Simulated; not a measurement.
# Single-point calculation, with input and output: SnH$_{2}$O$_{3}$ (charge −1)

- system: SnH$_{2}$O$_{3}$, charge −1, multiplicity 2
- method: UKS LC-wPBE with omega 0.3 1/bohr/def2-TZVP

The geometry comes from this level: PBE-D4/def2-SVP.

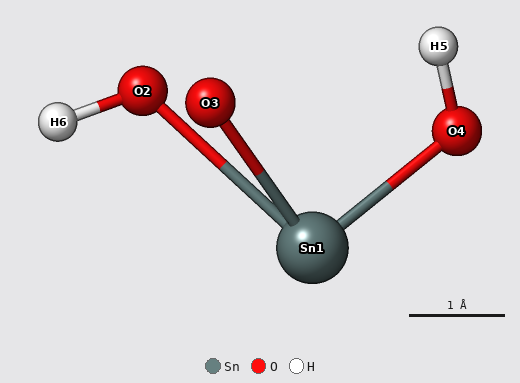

Fig. 1: The structure as given in the input (ball-and-stick view, seen on its broad side; atoms are numbered from 1 in the order of the input). Sticks mark near contacts. Bond lengths as drawn: H–O 0.98 Å and O–Sn 2.02 to 2.45 Å.

Input:
```yaml
crystal:
  periodic: [false, false, false]
  atoms:
    - {symbol: Sn, position_ang: [-0.075397, 1.291706, 0.490306]}
    - {symbol: O, position_ang: [0.490797, -0.292312, -1.288523]}
    - {symbol: O, position_ang: [1.150326, -0.397059, 0.045252]}
    - {symbol: O, position_ang: [-1.542492, 0.177878, 1.324491]}
    - {symbol: H, position_ang: [-1.270916, -0.763224, 1.279764]}
    - {symbol: H, position_ang: [1.247673, -0.016979, -1.851280]}
basis:
  gaussian: {orbitals: def2-TZVP, initial_orbitals: start.molden}
total_charge: -1
magnetization: {spin_polarized: true, initial_magnetization: 1}
hamiltonian: {xc: {name: LC-wPBE, parameters: {omega: 0.3/bohr}}}
scf: {omitted_lower_state_checks: [starts]}
output: {orbitals: {seedname: orbitals}}
```

Hardware: 4 threads of Arm Neoverse V1, 23 GiB of memory available, shared host.

Launch command:
```bash
dft run in.yaml --threads 4 --pin off --events-out ev --progress --plain --max-ram 3916MiB
```

The program's output:
```
Functional definition: LC-wPBE
  name "LC-wPBE"
  cite "Vydrov & Scuseria, J. Chem. Phys. 125, 234109 (2006) doi:10.1063/1.2409292"
  cite "Heyd & Scuseria, J. Chem. Phys. 120, 7274 (2004) doi:10.1063/1.1668634"
  cite "Ernzerhof & Perdew, J. Chem. Phys. 109, 3313 (1998) doi:10.1063/1.476928"
  cite "Perdew, Burke & Ernzerhof, Phys. Rev. Lett. 77, 3865 (1996) doi:10.1103/PhysRevLett.77.3865"
  parent pbe
  parameter omega = 0.4/bohr
  exchange = pbe_x_sr(omega) + exact_x_lr(omega)
  correlation = pbe_c
  with omega = 0.3/bohr from the input
these checks for a lower state are left out or cut short: starts
929 factors; their error is unknown
210 factors; integrals over basis functions are off by at most 9.5e-6 eV
mean field evaluation 1: about -12003.0863 eV, gradient 1.3e1 eV
mean field evaluation 2: about -12003.3257 eV, gradient 3.7e-1 eV
mean field evaluation 4: about -12003.3134 eV, gradient 2.6e-1 eV
mean field evaluation 8: about -12003.3135 eV, gradient 1.8e-5 eV
mean field -12003.31353480 eV, -441.1136362657 hartree, gradient 1.8e-5 eV, S^2 0.757865; 0 other end points of the search recorded, 0 dependent functions left out
reference -12003.31353481 eV, -441.1136362663 hartree; 25, 24 occupied and 130, 131 virtual orbitals, 929 factors
Total energy: -12003.31353481 eV, -441.1136362663 hartree
Checks for a lower state left out: starts
```

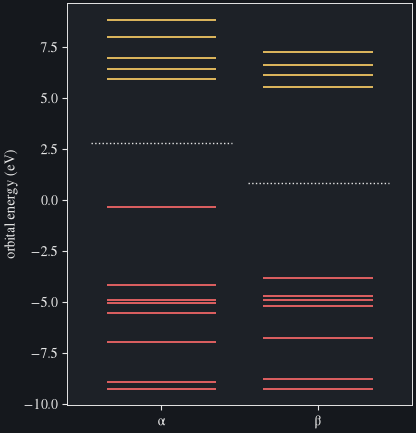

Fig. 2: Orbital energies near the frontier for α and β spins; the dotted line parts filled from empty levels, and levels within 0.02 eV of each other stand side by side. α: highest filled −0.33 eV, lowest empty 5.93 eV, 6.26 eV apart; β: highest filled −3.85 eV, lowest empty 5.54 eV, 9.39 eV apart.

Summary:

```csv
quantity,value
outcome,converged
total energy,−12003.3135 eV
⟨S²⟩,0.758
SCF solution under orbital rotations,stable
HOMO (either spin),−0.33 eV
LUMO (either spin),5.54 eV
wall time,2.5 s (CPU time 8.9 s)
peak memory,0.35 GiB
```
